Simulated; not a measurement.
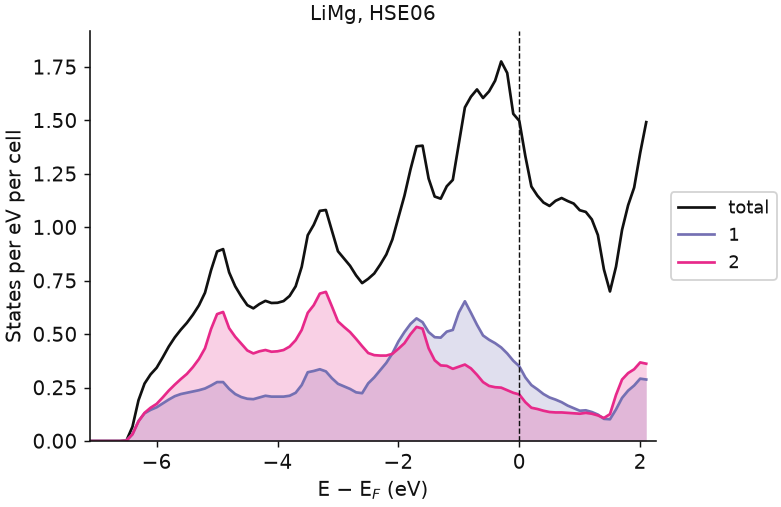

Density of states. Energies are counted from the Fermi level. The partial curves are projected on Löwdin-orthogonalised atomic shells; they sum to less than the total at higher energies, where shells without a projector contribute.

The material is LiMg, space group C2/m (No. 12), 4 atoms in the cell.

Computed with an electronic-structure code: DFT HSE06, scalar-relativistic, plane waves, PAW, no spin polarisation, 8×8×6 k mesh, 420 eV cutoff, Gaussian smearing of 0.1 eV.

The numbered curves are projections. Which is which? The candidates: Li 2s, Mg 3s.

1 is Li 2s; 2 is Mg 3s.

Metal or insulator, and how many states lie at the Fermi level?

It is a metal. The density of states at the Fermi level is about 1.5 per eV and cell (mean within 0.25 eV), or 0.36 per atom.

Run time: the HSE06 single point behind this (4 atoms in its input) took 17 min of wall time on 2 threads of Intel Xeon Platinum 8375C (Ice Lake). The host was shared with other jobs. The program was a development build.
